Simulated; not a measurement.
## The substitutional impurity Bi_Zn in ZnO (P6_3mc) at charge −1

One charge state (−1) of a substitutional impurity in ZnO (P6_3mc), run in a cell of 72 host atoms with 1 Zn taken out and 1 Bi put in.

Method: plane-wave PAW DFT, r2SCAN; relaxation and single points of a defect supercell at fixed charge in a uniform background.

## Step 1: Starting point

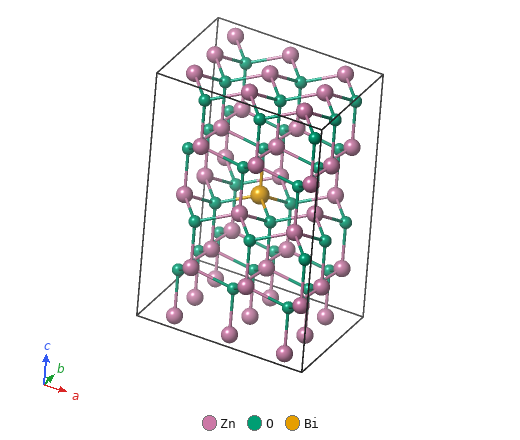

The cell as given, slightly off an axis (zinc pink, oxygen teal, bismuth orange). Some periodic images of atoms are drawn too.

The cell holds 72 atoms: 35 Zn, 36 O and 1 Bi. Cell: a = 9.705 Å, b = 9.705 Å, c = 10.424 Å, α = 90.0°, β = 90.0°, γ = 120.0°. It derives from ZnO (space group P6_3mc). Nearest the centre at fractional (0.444, 0.556, 0.500): Bi38 at 0.00 Å, O11 at 1.97 Å, O43 at 1.97 Å, O35 at 1.97 Å, O40 at 1.98 Å, Zn9 at 3.21 Å, Zn41 at 3.21 Å, Zn13 at 3.21 Å. The cell carries charge −1.

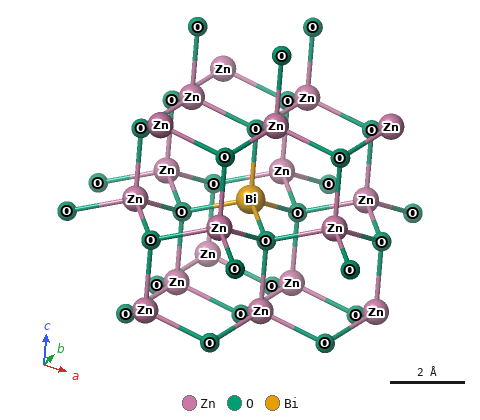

The atoms within 5 Å of the centre.

As a file:

```xyz
72
Lattice="9.7047 0.0000 0.0000 -4.8523 8.4045 0.0000 0.0000 0.0000 10.4244" Properties=species:S:1:pos:R:3 pbc="T T T"
Zn    1.6174    0.9338    2.6083
Zn    0.0000    1.8677    0.0022
O     1.6174    0.9338    4.5862
O     0.0000    1.8677    1.9801
Zn    1.6174    0.9338    7.8205
Zn    0.0000    1.8677    5.2144
O     1.6174    0.9338    9.7984
O     0.0000    1.8677    7.1923
Zn    0.0000    3.7353    2.6083
Zn   -1.6174    4.6692    0.0022
O     0.0000    3.7353    4.5862
O    -1.6174    4.6692    1.9801
Zn    0.0000    3.7353    7.8205
Zn   -1.6174    4.6692    5.2144
O     0.0000    3.7353    9.7984
O    -1.6174    4.6692    7.1923
Zn   -1.6174    6.5368    2.6083
Zn   -3.2349    7.4707    0.0022
O    -1.6174    6.5368    4.5862
O    -3.2349    7.4707    1.9801
Zn   -1.6174    6.5368    7.8205
Zn   -3.2349    7.4707    5.2144
O    -1.6174    6.5368    9.7984
O    -3.2349    7.4707    7.1923
Zn    4.8523    0.9338    2.6083
Zn    3.2349    1.8677    0.0022
O     4.8523    0.9338    4.5862
O     3.2349    1.8677    1.9801
Zn    4.8523    0.9338    7.8205
Zn    3.2349    1.8677    5.2144
O     4.8523    0.9338    9.7984
O     3.2349    1.8677    7.1923
Zn    3.2349    3.7353    2.6083
Zn    1.6174    4.6692    0.0022
O     3.2349    3.7353    4.5862
O     1.6174    4.6692    1.9801
Zn    3.2349    3.7353    7.8205
Bi    1.6174    4.6692    5.2144
O     3.2349    3.7353    9.7984
O     1.6174    4.6692    7.1923
Zn    1.6174    6.5368    2.6083
Zn    0.0000    7.4707    0.0022
O     1.6174    6.5368    4.5862
O     0.0000    7.4707    1.9801
Zn    1.6174    6.5368    7.8205
Zn    0.0000    7.4707    5.2144
O     1.6174    6.5368    9.7984
O     0.0000    7.4707    7.1923
Zn    8.0872    0.9338    2.6083
Zn    6.4698    1.8677    0.0022
O     8.0872    0.9338    4.5862
O     6.4698    1.8677    1.9801
Zn    8.0872    0.9338    7.8205
Zn    6.4698    1.8677    5.2144
O     8.0872    0.9338    9.7984
O     6.4698    1.8677    7.1923
Zn    6.4698    3.7353    2.6083
Zn    4.8523    4.6692    0.0022
O     6.4698    3.7353    4.5862
O     4.8523    4.6692    1.9801
Zn    6.4698    3.7353    7.8205
Zn    4.8523    4.6692    5.2144
O     6.4698    3.7353    9.7984
O     4.8523    4.6692    7.1923
Zn    4.8523    6.5368    2.6083
Zn    3.2349    7.4707    0.0022
O     4.8523    6.5368    4.5862
O     3.2349    7.4707    1.9801
Zn    4.8523    6.5368    7.8205
Zn    3.2349    7.4707    5.2144
O     4.8523    6.5368    9.7984
O     3.2349    7.4707    7.1923
```

Screening for the image-charge correction: ε∞ = (5.30, 5.30, 5.34), ε0 = (10.07, 10.07, 10.93), from a response run on this crystal (DFPT, PBEsol) at that run's own cell.

The cell's shortest repeat is 9.7 Å.

## Step 2: Relaxation, r2SCAN

Random displacements of about 0.05 Å break the site symmetry at the start, so that the relaxation can reach a distorted minimum if there is one. Forces are taken at one point at (¼, ¼, ¼). The cell holds 1 electron more than the neutral one, with a uniform background that keeps it neutral on the whole.

qm1.relax/input.yaml

```yaml
crystal:
  lattice:
    - [3.23489549, 0.0, 0.0]
    - [-1.61744775, 2.80150168, 0.0]
    - [0.0, 0.0, 5.2122085]
  atoms:
    - { symbol: Zn, position: [0.66666667, 0.33333333, 0.50041752] }
    - { symbol: Zn, position: [0.33333333, 0.66666667, 0.00041752] }
    - { symbol: O, position: [0.66666667, 0.33333333, 0.87989248] }
    - { symbol: O, position: [0.33333333, 0.66666667, 0.37989248] }
  supercell: [3, 3, 2]
  defects: [{ substitution: { at: 37, symbol: Bi } }]
total_charge: -1
basis:
  ecutwfc: 500
  xc_grid: 2
hamiltonian:
  xc: r2scan
  pseudopotentials: { kind: paw, paw: { folder: soft_1 } }
kpoints:
  mp_grid: { grid: [1, 1, 1], shift: [0.25, 0.25, 0.25] }
scf:
  occupations: { method: fixed }
  max_iter: 60
output:
  forces: true
  charged_corrections: { epsilon: [5.3, 5.3, 5.34], static_epsilon: [10.07, 10.07, 10.93] }
relax:
  f_tol: 0.02
  max_steps: 80
  random_displacement: { amplitude: 0.05, seed: 558 }
checkpoint:
  write: "../qm1.relax.run"
  compress: false
  write_wavefunctions: true
  write_every: 100000
```

The run is started by

```console
$ dft run input.yaml --threads 4 --pin off --max-ram 15073MiB --backend cpu --events-out ev --progress --plain --runs-dir out
```

Numbers of over 12 decimals in the logs are rounded to 6 here.

Output:

```text
[... repeated set-up lines and file paths are left out, and long positions are rounded to six places ...]
Engine: dft, aarch64-unknown-linux-gnu
Pseudopotentials: kind: paw
Pseudopotential: Zn, paw, valence charge 12, recommended cutoff 500 eV (meta_gga), soft_1/Zn.paw
Pseudopotential: O, paw, valence charge 6, recommended cutoff 500 eV (meta_gga), soft_1/O.paw
Pseudopotential: Bi, paw, valence charge 15, recommended cutoff 500 eV (meta_gga), soft_1/Bi.paw
Functional definition: r2SCAN
  parameter k0 = 0.174
  parameter k1 = 0.065
  parameter a1 = 4.9479
  exchange = r2scan_x(k0 = k0, k1 = k1, a1 = a1)
  correlation = r2scan_c
Crystal: 72 atoms, lattice volume = 850.248 Å³
Basis set: ecut = 500 eV, 21561 PW (Γ), exchange–correlation on 144×144×160 points (8 copies of the dense FFT grid, shifted against one another)
Bands: 398, of which v1, the nominal top of the filled ones, is band 326 counted from 1 (325 counted from 0)
Symmetry: 1 space group operations
k-points: 1
Non-local potential: Zn, projectors of the file, l = 0: 2, l = 1: 2, l = 2: 3, l = 3: 1
Non-local potential: O, projectors of the file, l = 0: 2, l = 1: 2, l = 2: 1
Non-local potential: Bi, projectors of the file, l = 0: 2, l = 1: 2, l = 2: 2, l = 3: 1
PAW form: soft (Blöchl's): semilocal exchange-correlation on the pseudo side does not see the compensation charge
PAW frozen core: Zn, regenerated for the run's functional (the file was generated under x = pbe(κ = 0.804, μ = 0.219515), c = pbe(β = 0.066725))
PAW frozen core: O, regenerated for the run's functional (the file was generated under x = pbe(κ = 0.804, μ = 0.219515), c = pbe(β = 0.066725))
PAW frozen core: Bi, regenerated for the run's functional (the file was generated under x = pbe(κ = 0.804, μ = 0.219515), c = pbe(β = 0.066725))
PAW one-centre angular grid: Zn, 590 points (default); XC on 160 Gauss nodes
PAW one-centre angular grid: O, 302 points (default); XC on 160 Gauss nodes
PAW one-centre angular grid: Bi, 590 points (default); XC on 160 Gauss nodes
Initial density: superposition of atomic densities (chi_scale 0.1, normalization cell, long waves kept (reshape's long-wave potential 0.09 eV rms))
Initial wavefunctions: pseudopotential atomic-orbital guess
Functional: x = r2scan, c = r2scan; τ floored in thin density (d = 2e-4 eV/Å³)
SCF iter   1: F=—  HF=-149303.356867 eV  |F-HF|=—  |Δ(HF+E_count)|=         —  Δρ=1.15e-1  dr2=6.11e1  dr2_τ=1.73e0  ethr=3.10e-3  ⟨swp⟩=5.0  Hψ=1450  notcnv=0  defer=70
preconditioner: auto → Resta (q_TF=auto, 2.610 Å⁻¹)  ε∞=5.7  [insulator: Δε(μ)=0.653 eV  Ē_g=15.040 eV  n_scr=242 (ndim 8)  ℏωp=32.5 eV  f_vac=0.000  ε∞_Penn≈5.7]
SCF iter   2: F=—  HF=-149289.406909 eV  |F-HF|=—  |Δ(HF+E_count)|=    1.39e1  Δρ=2.86e-2  dr2=6.37e0  dr2_τ=2.84e-1  ethr=3.10e-3  ⟨swp⟩=3.0  Hψ=726  notcnv=0  defer=70
SCF iter   3: F=—  HF=-149288.744524 eV  |F-HF|=—  |Δ(HF+E_count)|=   6.62e-1  Δρ=2.05e-2  dr2=2.94e0  dr2_τ=6.94e-2  ethr=9.76e-4  ⟨swp⟩=2.0  Hψ=718  notcnv=0  defer=70
SCF iter   4: F=—  HF=-149288.711105 eV  |F-HF|=—  |Δ(HF+E_count)|=   3.34e-2  Δρ=7.69e-3  dr2=2.44e-1  dr2_τ=9.54e-3  ethr=4.51e-4  ⟨swp⟩=3.0  Hψ=619  notcnv=0  defer=70
SCF iter   5: F=—  HF=-149288.879626 eV  |F-HF|=—  |Δ(HF+E_count)|=   1.69e-1  Δρ=3.28e-3  dr2=7.76e-2  dr2_τ=4.42e-3  ethr=3.74e-5  ⟨swp⟩=2.0  Hψ=722  notcnv=0  defer=70
SCF iter   6: F=—  HF=-149288.858866 eV  |F-HF|=—  |Δ(HF+E_count)|=   2.08e-2  Δρ=1.30e-3  dr2=7.48e-3  dr2_τ=9.24e-5  ethr=1.19e-5  ⟨swp⟩=2.0  Hψ=654  notcnv=0  defer=70
SCF iter   7: F=—  HF=-149288.862724 eV  |F-HF|=—  |Δ(HF+E_count)|=   3.86e-3  Δρ=4.17e-4  dr2=1.02e-3  dr2_τ=5.48e-5  ethr=1.15e-6  ⟨swp⟩=2.0  Hψ=654  notcnv=0  defer=70
SCF iter   8: F=—  HF=-149288.862698 eV  |F-HF|=—  |Δ(HF+E_count)|=   2.64e-5  Δρ=2.55e-4  dr2=2.87e-4  dr2_τ=9.16e-6  ethr=1.57e-7  ⟨swp⟩=2.0  Hψ=651  notcnv=0  defer=70
SCF iter   9: F=—  HF=-149288.862551 eV  |F-HF|=—  |Δ(HF+E_count)|=   1.47e-4  Δρ=4.85e-5  dr2=1.51e-5  dr2_τ=9.97e-7  ethr=4.40e-8  ⟨swp⟩=2.0  Hψ=616  notcnv=0  defer=70
SCF iter  10: F=-149288.862551 eV  HF=-149288.862556 eV  |F-HF|=5.50e-6  |Δ(HF+E_count)|=   4.79e-6  Δρ=3.36e-5  dr2=7.38e-6  dr2_τ=8.35e-7  ethr=1.53e-9  ⟨swp⟩=4.0  Hψ=1373  notcnv=0
SCF 1 converged in 10 iterations: F = -149288.862551 eV  dr2 = 7.38e-6
  greatest PAW one-centre occupation: 0.989 electrons in one spin orbital (limit 2), on the Bi atom at site 37 (counted from 0), in its partial waves of l = 2
relax step   1: F+E_penalty+E_count = -149288.86255071 eV  Δ(F+E_penalty+E_count) = +0.000e0 eV  max|allowed force component| = 5.664e0 eV/Å  Δτ_max = 0.0000 Å  (10 SCF iters, dr2 threshold 1.00e-5 eV, accepted)
[... the SCF cycles and remarks between the steps are left out from here to the last step ...]
relax step   2: F+E_penalty+E_count = -149291.62387098 eV  Δ(F+E_penalty+E_count) = -2.761e0 eV  max|allowed force component| = 1.332e0 eV/Å  Δτ_max = 0.1975 Å  (8 SCF iters, dr2 threshold 1.00e-4 eV, accepted)
relax step   3: F+E_penalty+E_count = -149292.26320808 eV  Δ(F+E_penalty+E_count) = -6.393e-1 eV  max|allowed force component| = 2.161e-1 eV/Å  Δτ_max = 0.1725 Å  (7 SCF iters, dr2 threshold 1.00e-4 eV, accepted)
relax step   4: F+E_penalty+E_count = -149292.26977367 eV  Δ(F+E_penalty+E_count) = -6.566e-3 eV  max|allowed force component| = 4.055e-1 eV/Å  Δτ_max = 0.1505 Å  (7 SCF iters, dr2 threshold 2.92e-6 eV, accepted)
relax step   5: F+E_penalty+E_count = -149292.29261078 eV  Δ(F+E_penalty+E_count) = -2.284e-2 eV  max|allowed force component| = 6.922e-2 eV/Å  Δτ_max = 0.0845 Å  (6 SCF iters, dr2 threshold 1.03e-5 eV, accepted)
relax step   6: F+E_penalty+E_count = -149292.29457300 eV  Δ(F+E_penalty+E_count) = -1.962e-3 eV  max|allowed force component| = 3.175e-2 eV/Å  Δτ_max = 0.0134 Å  (7 SCF iters, accepted)
SCF iter   1: F=—  HF=-149292.293159 eV  |F-HF|=—  |Δ(HF+E_count)|=         —  Δρ=4.79e-4  dr2=1.29e-3  dr2_τ=8.10e-3  ethr=2.07e-6  ⟨swp⟩=5.0  Hψ=907  notcnv=0  defer=70
SCF iter   2: F=—  HF=-149292.294413 eV  |F-HF|=—  |Δ(HF+E_count)|=   1.25e-3  Δρ=2.31e-4  dr2=2.13e-4  dr2_τ=1.40e-5  ethr=1.98e-7  ⟨swp⟩=2.0  Hψ=763  notcnv=0  defer=70
SCF iter   3: F=—  HF=-149292.294403 eV  |F-HF|=—  |Δ(HF+E_count)|=   1.01e-5  Δρ=9.19e-5  dr2=4.65e-5  dr2_τ=5.58e-6  ethr=3.27e-8  ⟨swp⟩=2.0  Hψ=660  notcnv=0  defer=64
SCF iter   4: F=—  HF=-149292.295125 eV  |F-HF|=—  |Δ(HF+E_count)|=   7.22e-4  Δρ=2.34e-5  dr2=3.44e-6  dr2_τ=4.40e-7  ethr=7.14e-9  ⟨swp⟩=2.0  Hψ=660  notcnv=0  defer=64
SCF iter   5: F=—  HF=-149292.295127 eV  |F-HF|=—  |Δ(HF+E_count)|=   1.89e-6  Δρ=8.59e-6  dr2=6.13e-7  dr2_τ=2.35e-8  ethr=5.27e-10  ⟨swp⟩=2.0  Hψ=660  notcnv=0  defer=64
SCF iter   6: F=—  HF=-149292.295127 eV  |F-HF|=—  |Δ(HF+E_count)|=   2.06e-7  Δρ=4.91e-6  dr2=1.34e-7  dr2_τ=1.01e-8  ethr=9.40e-11  ⟨swp⟩=2.0  Hψ=660  notcnv=0  defer=64
SCF iter   7: F=-149292.295127 eV  HF=-149292.295127 eV  |F-HF|=1.51e-9  |Δ(HF+E_count)|=   4.53e-8  Δρ=1.33e-6  dr2=9.82e-9  dr2_τ=4.24e-10  ethr=1.53e-11  ⟨swp⟩=4.0  Hψ=1338  notcnv=0
SCF 7 converged in 7 iterations: F = -149292.295127 eV  dr2 = 9.82e-9
relax step   7: F+E_penalty+E_count = -149292.29512688 eV  Δ(F+E_penalty+E_count) = -5.539e-4 eV  max|allowed force component| = 1.557e-2 eV/Å  Δτ_max = 0.0069 Å  (7 SCF iters, accepted)
NSCF: frozen V_eff on 1 k-points
the band table was solved once a step of the walk had ended and its energy, with any forces and stress, was formed, with the checks that follow a solve (1549 applications of the Hamiltonian). They found nothing against the state; [...]
iter 1 solved again at ethr=1.51e-12 eV; its pass at ethr=3.10e-3 eV (dr2=9.85e-9 eV) is discarded
SCF iter   1: F=—  HF=-149292.295127 eV  |F-HF|=—  |Δ(HF+E_count)|=         —  Δρ=1.33e-6  dr2=9.81e-9  dr2_τ=4.24e-10  ethr=1.51e-12  ⟨swp⟩=2.0  Hψ=1426  notcnv=0
SCF iter   2: F=-149292.295127 eV  HF=-149292.295127 eV  |F-HF|=7.86e-10  |Δ(HF+E_count)|=   1.60e-9  Δρ=6.58e-7  dr2=3.06e-9  dr2_τ=1.30e-10  ethr=1.51e-12  ⟨swp⟩=3.0  Hψ=1053  notcnv=0
SCF 8 converged in 2 iterations: F = -149292.295127 eV  dr2 = 3.06e-9
NSCF: frozen V_eff on 1 k-points
the band table was solved once a step of the walk had ended and its energy, with any forces and stress, was formed, with the checks that follow a solve (1123 applications of the Hamiltonian). They found nothing against the state; [...]
SCF converged after 2 iterations
Free energy (F): -149292.295127 eV
Harris-Foulkes:  -149292.295127 eV  (|F-HF|=7.86e-10)
Internal energy: -149292.295127 eV  (E = F + TS)
E sigma→0 (E₀):  -149292.295127 eV
Fermi energy:    9.827304 eV
--- Per-component energies (eV) ---
  E_band       = 887.999380
  E_kinetic    = 11481.743651
  E_local      = -79008.651726  (includes V_loc(G=0)·N_el)
  E_nonlocal   = 31393.024050
  E_hartree    = 29809.456664
  E_xc         = -5135.721585
  E_vxc        = -5604.029949  (∫ρ·V_xc dr)
  E_paw        = -83772.669195  (= ΣΔE_a)
  E_vpaw       = -17323.985991  (= ΣTr[D̂ρ^β])
  E_aug_tail   = 0.011624  (compensation charges beyond the density's cutoff)
  E_vtau       = 330.974908  (kinetic-family band-sum trace: ∫τ·v_τ [+ j·A + Jᵃ·Aᵃ] dr)
  E_ewald      = -54052.822501
  E_core_change = -6.666109  (= ΣΔE_core)
  E_smearing   = -0.000000  (= −TS)
  E_closure    = 0.000000  (closes the sum)
  E_deformation_potential = -14.457635  (in the stress; not in F)
  Σ components = -149292.295127   (vs F -149292.295127, Δ=0.00e0)
--- Forces (eV/Å), atoms counted from 1 ---
  atom   1  Zn     0.00412474     0.00108311     0.00076418
  atom   2  Zn     0.00012767     0.00304286     0.00000087
  [... 6 atoms left out ...]
  atom   9  Zn    -0.00157139     0.00679949    -0.00016870
  [... 1 atom left out ...]
  atom  11  O      0.00044160     0.00603198     0.00552525
  [... 1 atom left out ...]
  atom  13  Zn     0.00074607    -0.00272976    -0.00223008
  [... 19 atoms left out ...]
  atom  33  Zn    -0.00038436     0.00526687     0.00480204
  [... 1 atom left out ...]
  atom  35  O      0.00838087    -0.00409241    -0.00179904
  [... 2 atoms left out ...]
  atom  38  Bi    -0.00269208     0.00707759    -0.00970153
  [... 1 atom left out ...]
  atom  40  O     -0.00180351     0.00004108     0.00769768
  atom  41  Zn    -0.00019430    -0.00252957     0.00322644
  [... 1 atom left out ...]
  atom  43  O     -0.00069593    -0.01556892     0.00766681
  [... 1 atom left out ...]
  atom  45  Zn     0.00119363     0.00221588    -0.00255936
  [... 27 atoms left out ...]
  max |Σ_I F_I| component: 1.56e-2 eV/Å
--- Charged-cell corrections in eV (Makov–Payne, q = -1.000 e, ε = [10.070, 10.070, 10.930]) ---
  F (periodic)     = -149292.295127  (uncorrected; the corrections below are reported, never added to it)
  E_corr1          = +0.209311  (monopole, q²α_M/2ε̄L, of the cell on which ε is isotropic)
  F Makov-Payne    = -149292.085816  (F + E_corr1; no measured alignment; for a localised charge, not one spread in a band: unchecked)
  no potential alignment in this run, which stands beside a crystal: run the host's input off dft write-host-input, and read the two finished runs by dft place-levels (neither reads a slab, a wire or a sheet, whose cell leaves a vacuum)
--- Band table (eV) ---
  k-point 0: bands = ["-15.8086", "-15.7878", "-15.7509", "-15.6560", [... 390 left out ...] "17.9511", "18.0014", "18.0715", "18.1086"]
--- Relaxed structure (7 steps of the walk, 7 accepted, 0 SCFs on fresh bases) ---
  F+E_penalty+E_count = -149292.29512688 eV   max|allowed force component| = 1.557e-2 eV/Å
  atoms:
    - { symbol: Zn, position: [0.220819, 0.110203, 0.250375] }
    - { symbol: Zn, position: [0.107648, 0.217249, 0.000753] }
    [... 6 atoms left out ...]
    - { symbol: Zn, position: [0.217406, 0.443090, 0.240441] }
    [... 1 atom left out ...]
    - { symbol: O, position: [0.207813, 0.442042, 0.431418] }
    [... 1 atom left out ...]
    - { symbol: Zn, position: [0.209750, 0.439497, 0.763553] }
    [... 19 atoms left out ...]
    - { symbol: Zn, position: [0.558373, 0.440922, 0.236496] }
    [... 1 atom left out ...]
    - { symbol: O, position: [0.571962, 0.429158, 0.425979] }
    [... 2 atoms left out ...]
    - { symbol: Bi, position: [0.452939, 0.551529, 0.511777] }
    [... 1 atom left out ...]
    - { symbol: O, position: [0.441028, 0.554998, 0.730972] }
    - { symbol: Zn, position: [0.556843, 0.782692, 0.237441] }
    [... 1 atom left out ...]
    - { symbol: O, position: [0.560254, 0.794089, 0.428211] }
    [... 1 atom left out ...]
    - { symbol: Zn, position: [0.558907, 0.786996, 0.763226] }
    [... 27 atoms left out ...]
```

Elapsed: 4.4 min, on 4 threads of Arm Neoverse V1, shared host; peak memory 2.9 GiB.

Relaxation path:

```
step  energy less that of the first step (eV)  largest force component (eV/Å)
   1                                   0.0000                          5.6639
   2                                  -2.7613                          1.3323
   3                                  -3.4007                          0.2161
   4                                  -3.4072                          0.4055
   5                                  -3.4301                          0.0692
   6                                  -3.4320                          0.0317
   7                                  -3.4326                          0.0156
```

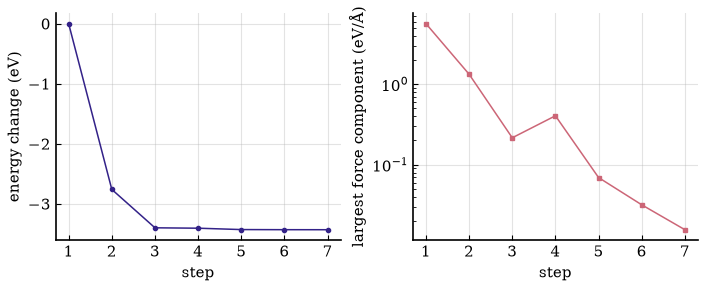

Energy and largest force along the relaxation.

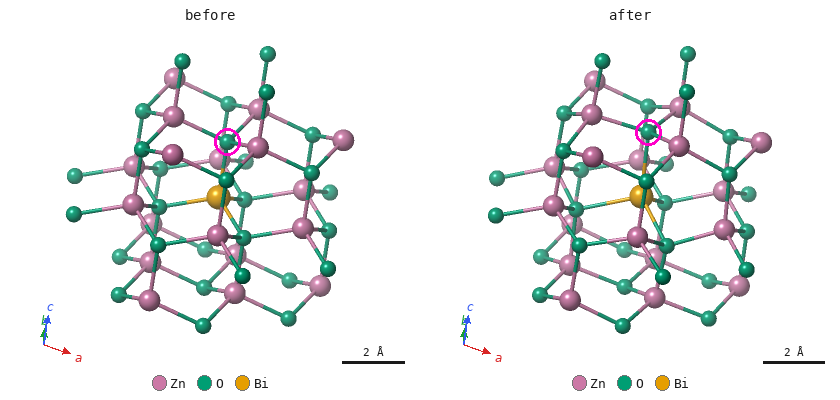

Before and after: the atoms that start within 5 Å of the centre. O40, which moves most, is ringed if it is among them.

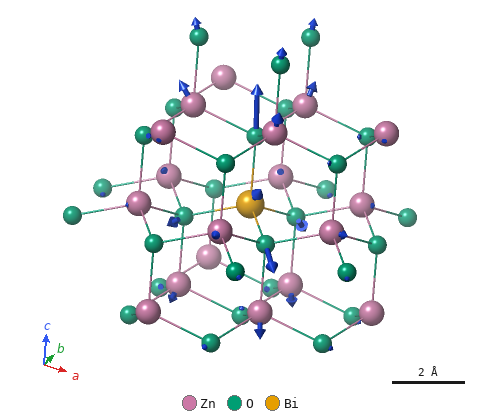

Displacements in the relaxation from the typed sites near the centre, exaggerated, the mean shift taken out; the longest in the cell stands for 0.43 Å.

The atoms that moved most (Å, from the sites as typed, ahead of the random displacement, the mean shift of all atoms taken out):

```
atom      dx      dy      dz  length
 O40  -0.026  -0.006   0.425   0.426
 O35   0.238  -0.130  -0.148   0.309
 O43  -0.029   0.135  -0.125   0.186
Zn13  -0.092  -0.043   0.137   0.171
Bi38   0.107  -0.036   0.118   0.163
Zn37   0.061  -0.040   0.145   0.162
Zn33   0.049  -0.031  -0.145   0.157
 O11  -0.123  -0.022  -0.091   0.155
```

The largest force component ends at 0.0156 eV/Å, within the tolerance of 0.02 eV/Å. The energy fell by 3.43 eV, counted from the randomly displaced start.

Neighbours of Bi38 at the end:

```
atom  distance (Å)
 O35         2.217
 O43         2.221
 O11         2.228
 O40         2.289
Zn37         3.207
Zn62         3.220
Zn30         3.239
Zn70         3.255
Zn45         3.286
 Zn6         3.289
```

[end of part 1 of 2]

[Logs are printed without paths, hosts, clocks, repeated set-up lines and the standing remarks that a program may print on its own settings, such as how far it seeks lower states.]

[Hosts, paths, dates, database ids (printed as entryN), source tags and the programs' standing remarks are cut or masked in the printed files.]

[A defect's name tells the site on which it was built; relaxed atoms can leave that site.]

[For some hosts the program warned that the k-mesh of the response run may be too coarse for force constants and the static dielectric constant; such warnings are not shown here.]
